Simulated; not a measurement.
System: ZnS, space group F-43m (No. 216).

Structure:
```
Zn S
1.0
     0.00000    2.70200    2.70200
     2.70200    0.00000    2.70200
     2.70200    2.70200    0.00000
Zn S
1 1
Direct
  0.75000 0.75000 0.75000
  0.00000 0.00000 0.00000
```

Method: plane-wave DFT, no spin polarisation; energies at scaled volumes of the given cell, shape and fractions fixed, counted from the fit's minimum, third-order Birch-Murnaghan fit. Level: LC-wPBE.

- k mesh: 5×5×5
- occupations: Fermi–Dirac
- smearing width: 0.05 eV
- potentials: built-in PAW
- wave cutoff: 420 eV
- density cutoff: 1680 eV

Describe the result: the energy and pressure against volume. The volume takes the values 18.54, 18.94, 19.33, 19.73, 20.12, 20.52, 20.91 Å³/atom.

A third-order Birch–Murnaghan fit gives V0 = 19.09 Å³/atom, B0 = 89.3 GPa and B′ = 4.2. The energy is 4.57 meV/atom at volume 18.54 Å³/atom and 41.37 meV/atom at 20.91 Å³/atom; the lowest computed point is at volume 18.94 Å³/atom (0.33 meV/atom), and no other minimum shows. The pressure falls from 2.75 GPa at volume 18.54 Å³/atom to −6.72 GPa at 20.91 Å³/atom, and changes sign near 19.09 Å³/atom.

| volume (Å³/atom) | energy (meV/atom) | pressure (GPa) |
| --- | --- | --- |
| 18.54 | 4.57 | 2.75 |
| 18.94 | 0.33 | 0.72 |
| 19.33 | 0.85 | −1.10 |
| 19.73 | 5.63 | −2.74 |
| 20.12 | 14.23 | −4.21 |
| 20.52 | 26.23 | −5.53 |
| 20.91 | 41.37 | −6.72 |

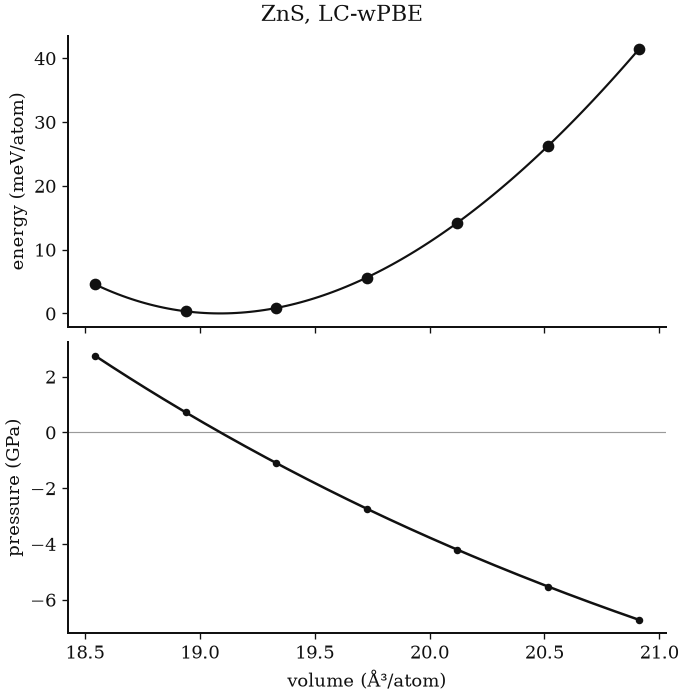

Time and hardware: the LC-wPBE equation of state behind this (2 atoms in its input) needed 1.8 min of wall time on 2 threads of Arm Neoverse V1. The host was shared with other jobs. The program was a development build.
